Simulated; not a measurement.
# Run report: SrC$_{2}$, single-point calculation

System: SrC$_{2}$ (I4/mmm, 3 atoms in the cell).
Method: DFT PBE, scalar-relativistic, plane waves, PAW, no spin polarisation.

The structure derives from an entry of the Crystallography Open Database. Figures and captions count atoms from 1; the log counts them from 0 in places.

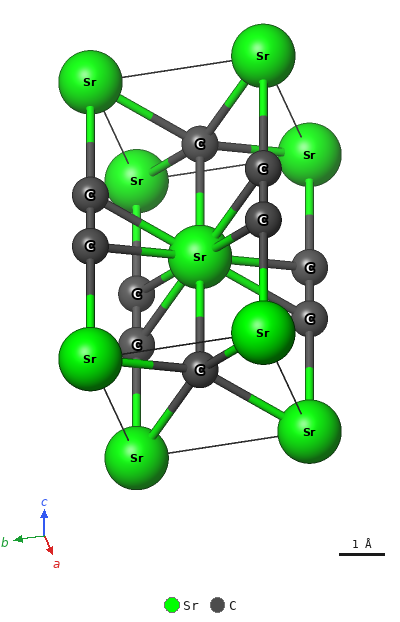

Fig. 1: The input geometry (ball-and-stick view of the cell 2 times as large as that of the calculation, set on its symmetry axes, seen at an oblique angle). Near neighbours in the crystal (not all of them lie inside the picture): Sr has 10 C at 2.94 to 3.10 Å; C has 1 C at 1.41 Å and 5 Sr at 2.94 to 3.10 Å.

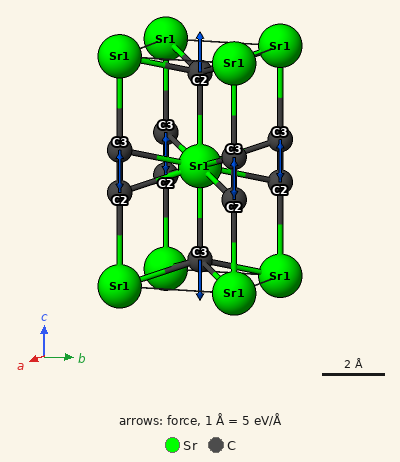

Fig. 2: Forces on the atoms as blue arrows (ball-and-stick view of the cell 2 times as large as that of the calculation, set on its symmetry axes, seen slightly off an axis; atoms are numbered from 1 in the order of the input). The largest act on C2, C3 (6.86 eV/Å). The geometry is not a stationary point of this energy.

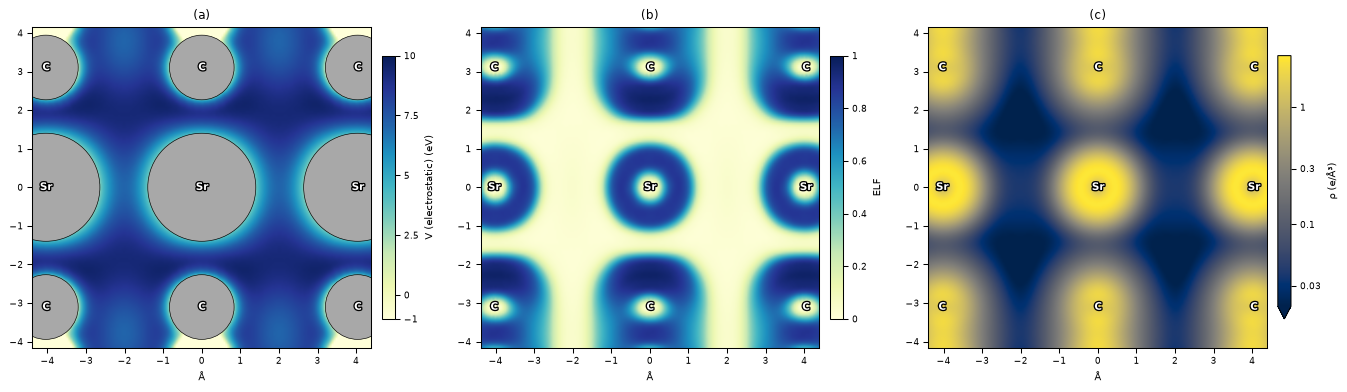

Fig. 3: (a) electrostatic potential energy of an electron; (b) electron localisation function; (c) valence charge density (pseudo) on the (100) plane of the conventional cell. Grey discs, where drawn, cover atomic cores. The section cuts through Sr and C sites. Sr–C (3.10 Å): the density is about 0.1 e/Å³ at the midpoint; the ELF peaks at about 0.95 in the valence shell of C, 0.8 Å from its nucleus, and drops to about 0.05 between the two atoms, which marks ionic bonding with no shared pair. Away from the nuclei the density in this plane falls to 0.02 e/Å³ at its lowest. The strong features right at Sr lie inside the PAW spheres (semicore, d or f shells) and say nothing about bonding. Outside the cores the potential energy rises away from the atoms and is highest about 1.5 Å from the nearest atoms; outside the discs it spans about 10 eV, and its zero is arbitrary. In a PAW calculation such maps are meaningful between the atoms, not at the nuclei.

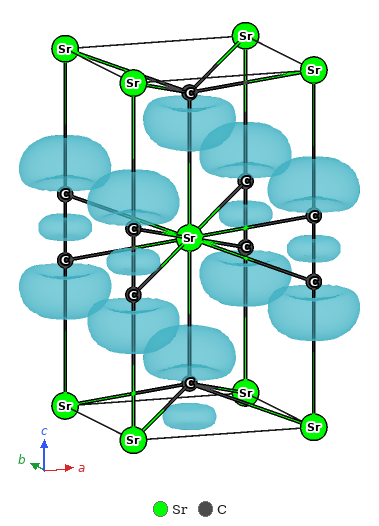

Fig. 4: Isosurface of the ELF at 0.8 (cyan), seen slightly off an axis. Core shells and regions of very low density are left out. Sticks mark near contacts. The outline is the cell set on symmetry axes. The ELF exceeds this value in two regions between bonded C–C atoms (shared pairs) and four lobes of the valence shell of C pointing towards Sr, counted in one cell of 6 atoms. Along the contacts the grid gives the following. Sr–C (2.94 Å): the ELF peaks at about 0.70 in the valence shell of C, 0.8 Å from its nucleus, and drops to about 0.10 between the two atoms, as expected for two separate closed shells.

These pictures come from the run below.

The input:
```yaml
crystal:
  lattice:
    - [-2.0205, 2.0205, 3.811]
    - [2.0205, -2.0205, 3.811]
    - [2.0205, 2.0205, -3.811]
  atoms:
    - { symbol: Sr, position: [0.0, 0.0, 0.0] }
    - { symbol: C, position: [0.4073497572, 0.4073497572, 0.0] }
    - { symbol: C, position: [0.5926502428, 0.5926502428, 0.0] }
basis:
  ecutwfc: 520.0
kpoints:
  mp_grid: { grid: [10, 10, 10] }
hamiltonian:
  xc: pbe
scf:
  occupations: { method: gaussian, width: 0.05 }
output:
  forces: true
  stress: true
  eigenvalues: true
  write_density: true
  write_potential: true
  elf: true
  volumetric_format: npy
```

Launched with:
```bash
dft run input.yaml --threads 1 --pin off --max-ram 2048MiB --backend cpu --events-out ev --progress --plain --runs-dir out
```

Log:
```
Engine: dft, aarch64-unknown-linux-gnu
Pseudopotentials: kind: paw
Pseudopotential: Sr, paw, valence charge 10, recommended cutoff 420 eV (normal), Sr.paw
Pseudopotential: C, paw, valence charge 4, recommended cutoff 420 eV (normal), C.paw
Functional definition: PBE
  parameter kappa = 0.804
  parameter beta = 0.06672455060314922
  exchange = pbe_x(kappa = kappa, mu = beta*pi^2/3)
  correlation = pbe_c(beta = beta)
Crystal: 3 atoms, lattice volume = 62.232 Å³
Basis set: ecut = 520 eV, 1663 PW (Γ), exchange–correlation on 72×72×72 points (8 copies of the dense FFT grid, shifted against one another)
Bands: 13, of which v1, the nominal top of the filled ones, is band 9 counted from 1 (8 counted from 0)
Symmetry: 16 space group operations
Space group: I4/mmm (ITA 139), of the structure as read, at distance tolerance 4.0e-5 Å
k-points: 102 of 1000
Non-local potential: Sr, projectors of the file, l = 0: 3, l = 1: 2, l = 2: 2
Non-local potential: C, projectors of the file, l = 0: 2, l = 1: 2, l = 2: 1
PAW form: soft (Blöchl's): semilocal exchange-correlation on the pseudo side does not see the compensation charge
PAW one-centre angular grid: Sr, 110 points (default); XC on 64 Gauss nodes
PAW one-centre angular grid: C, 110 points (default); XC on 64 Gauss nodes
Initial density: superposition of atomic densities (neutral atoms: chi_scale 0, normalization atom), corrected by the library's trained network
Initial wavefunctions: pseudopotential atomic-orbital guess
Functional: x = pbe(κ = 0.804, μ = 0.2195149727645171), c = pbe(β = 0.06672455060314922)
SCF iter   1: F=—  HF=-4045.222925 eV  |F-HF|=—  |Δ(HF+E_count)|=         —  Δρ=3.50e-3  dr2=1.06e-2  ethr=1.77e-3  ⟨swp⟩=7.4  Hψ=9734  notcnv=0
preconditioner: auto → none  [insulator: Δε(μ)=1.204 eV  Ē_g=13.306 eV  σ=0.050 eV  W_gap=1.00  n_scr=14 (ndim 8)  ℏωp=18.8 eV  f_vac=0.000  D(μ)=0.00/eV (n_scr^D=0)  ε∞_Penn≈3.0]
SCF iter   2: F=—  HF=-4045.223687 eV  |F-HF|=—  |Δ(HF+E_count)|=   7.63e-4  Δρ=1.32e-3  dr2=7.43e-4  ethr=5.87e-5  ⟨swp⟩=2.9  Hψ=3410  notcnv=0
SCF iter   3: F=—  HF=-4045.223991 eV  |F-HF|=—  |Δ(HF+E_count)|=   3.03e-4  Δρ=6.31e-4  dr2=1.03e-4  ethr=4.13e-6  ⟨swp⟩=2.0  Hψ=1702  notcnv=0
SCF iter   4: F=—  HF=-4045.224216 eV  |F-HF|=—  |Δ(HF+E_count)|=   2.26e-4  Δρ=5.70e-5  dr2=1.97e-6  ethr=5.70e-7  ⟨swp⟩=2.7  Hψ=2083  notcnv=0
SCF iter   5: F=—  HF=-4045.224215 eV  |F-HF|=—  |Δ(HF+E_count)|=   1.36e-6  Δρ=1.59e-5  dr2=1.61e-7  ethr=1.09e-8  ⟨swp⟩=2.1  Hψ=2178  notcnv=0
SCF iter   6: F=-4045.224215 eV  HF=-4045.224215 eV  |F-HF|=1.27e-9  |Δ(HF+E_count)|=   1.03e-7  Δρ=1.79e-6  dr2=1.72e-9  ethr=5.56e-10  ⟨swp⟩=12.6  Hψ=10922  notcnv=0
SCF 1 converged in 6 iterations: F = -4045.224215 eV  dr2 = 1.72e-9
  greatest PAW one-centre occupation: 0.987 electrons in one spin orbital (limit 2), on the Sr atom at site 0 (counted from 0), in its partial waves of l = 0
SCF converged after 6 iterations
Free energy (F): -4045.224215 eV
Harris-Foulkes:  -4045.224215 eV  (|F-HF|=1.27e-9)
Internal energy: -4045.224215 eV  (E = F + TS)
E sigma→0 (E₀):  -4045.224215 eV
Fermi energy:    4.978665 eV
--- Per-component energies (eV) ---
  E_band       = -123.475223
  E_kinetic    = 408.152079
  E_local      = -924.623059  (includes V_loc(G=0)·N_el)
  E_nonlocal   = 256.627172
  E_hartree    = 231.865458
  E_xc         = -265.522579
  E_vxc        = -275.650996  (∫ρ·V_xc dr)
  E_paw        = -2891.266108  (= ΣΔE_a)
  E_vpaw       = -51.711412  (= ΣTr[D̂ρ^β])
  E_aug_tail   = 0.000005  (compensation charges beyond the density's cutoff)
  E_ewald      = -860.457183
  E_smearing   = -0.000000  (= −TS)
  E_closure    = 0.000000  (closes the sum)
  Σ components = -4045.224215   (vs F -4045.224215, Δ=0.00e0)
--- Forces (eV/Å), atoms counted from 1 ---
  atom   1  Sr     0.00000000     0.00000000    -0.00000000
  atom   2  C      0.00000000     0.00000000     6.86479155
  atom   3  C      0.00000000     0.00000000    -6.86479155
  max |Σ_I F_I| component: 3.55e-15 eV/Å
--- Stress (GPa, compression-positive) ---
        1.039497       0.000000       0.000000
        0.000000       1.039497       0.000000
        0.000000       0.000000     -32.758787
  P = ⅓ Tr σ = -10.2266 GPa (-102.266 kbar)
--- Band table (eV; the first three rows and the last of 102) ---
  k-point 0: bands = ["-29.4793", "-11.4279", "-11.4146", "-11.4146", "-7.5536", "0.9394", "2.2410", "3.6841", "3.6841", "7.3928", "7.3928", "8.2154", "9.6781"]
  k-point 1: bands = ["-29.4769", "-11.4616", "-11.4315", "-11.4283", "-7.4593", "0.8783", "2.2193", "3.4314", "3.5933", "7.1435", "7.7063", "8.6154", "10.0460"]
  k-point 2: bands = ["-29.4707", "-11.5537", "-11.4754", "-11.4297", "-7.2885", "0.7540", "2.0838", "3.2468", "3.4217", "6.5970", "8.4556", "9.6580", "10.5683"]
  k-point 101: bands = ["-29.4748", "-11.5391", "-11.4331", "-11.4331", "-7.4209", "-0.2329", "3.3854", "3.3854", "4.4040", "7.5342", "9.2864", "9.2864", "9.8125"]
```

Key numbers:

- outcome: converged
- space group (tolerance 0.01 Å): I4/mmm (139)
- electrons treated: 18
- free energy: −4045.2242 eV
- Fermi energy: 4.979 eV
- gap on the k-point mesh: 1.15 eV
- pressure: −10.23 GPa
- largest force (length of the vector): 6.865 eV/Å
- hardware: 1 thread of Arm Neoverse V2, 24 GiB of memory available, shared host
- wall time: 7.4 s
- peak memory: 0.38 GiB
